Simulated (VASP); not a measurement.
# Electron bands of AgBr, by element

Bromargyrite (AgBr) (space group Fm3̄m, No. 225); a = 5.774 Å. An r²SCAN calculation with spin–orbit coupling by VASP (a plane-wave cutoff of 350 eV and 6 × 6 × 6 k-points). The size of the dots shows how much of each state lies on each element, as shares of the weight projected on atoms.

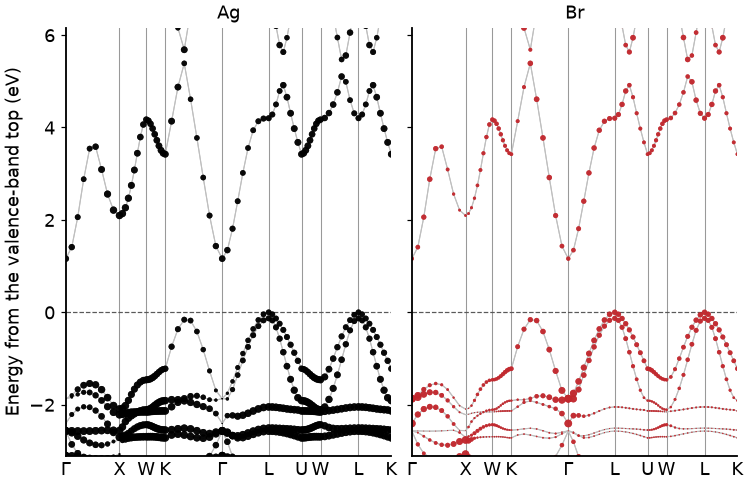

At the valence-band top, at L, 53 % of the weight lies on Ag and 47 % on Br. At the conduction-band bottom, at Γ, 70 % of the weight lies on Ag and 30 % on Br. On the lines shown, the highest filled state is at L, the lowest empty one at Γ. That makes an indirect gap of 1.16 eV. Vertical transitions start at 3.03 eV, at Γ.

The run (VASP, SCF and bands, r2SCAN, spin-orbit, AgBr, 2 atoms, k-mesh 6×6×6, cutoff 350 eV) took 2 min on 4 MPI ranks of Intel Xeon 6975P-C (Granite Rapids), shared host.
